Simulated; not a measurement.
# How calcium reflects light

Calcium (Ca), cubic, space group Fm3̄m (No. 225), a = 5.588 Å. The response was computed with PBE, from independent transitions between the bands, on a mesh of 10 × 10 × 10 k-points. The carriers enter as a Drude term with a damping of 0.05 eV, which is set by hand.

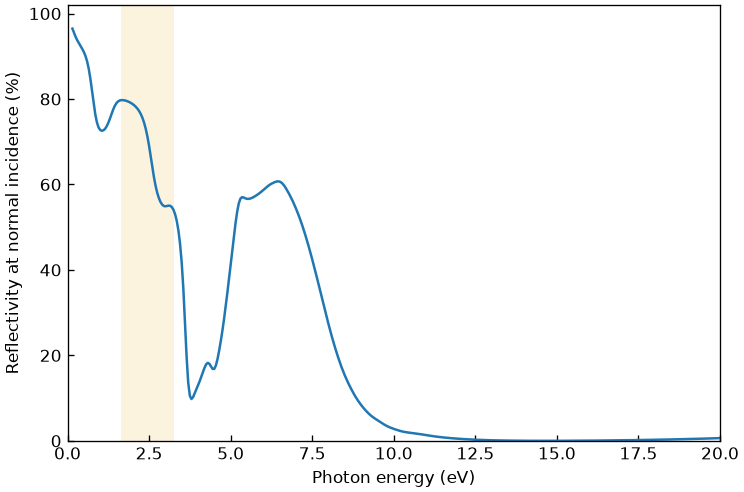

At 0.5 eV the metal reflects 91 % of the light. Within the visible range (shaded) the value runs between 54 and 80 %. Reflectivity falls under one half at 3.4 eV. The carriers alone would have a plasma energy of 4.2 eV; transitions between bands shape the curve as well.

Local fields are left out.

Cost of the run (SCF and optical response, PBE, Ca, 1 atom, k-mesh 9×9×9, cutoff 420 eV, dense mesh 10×10×10): 4.1 s of wall time on 4 threads of Intel Xeon Platinum 8488C (Sapphire Rapids), shared host.
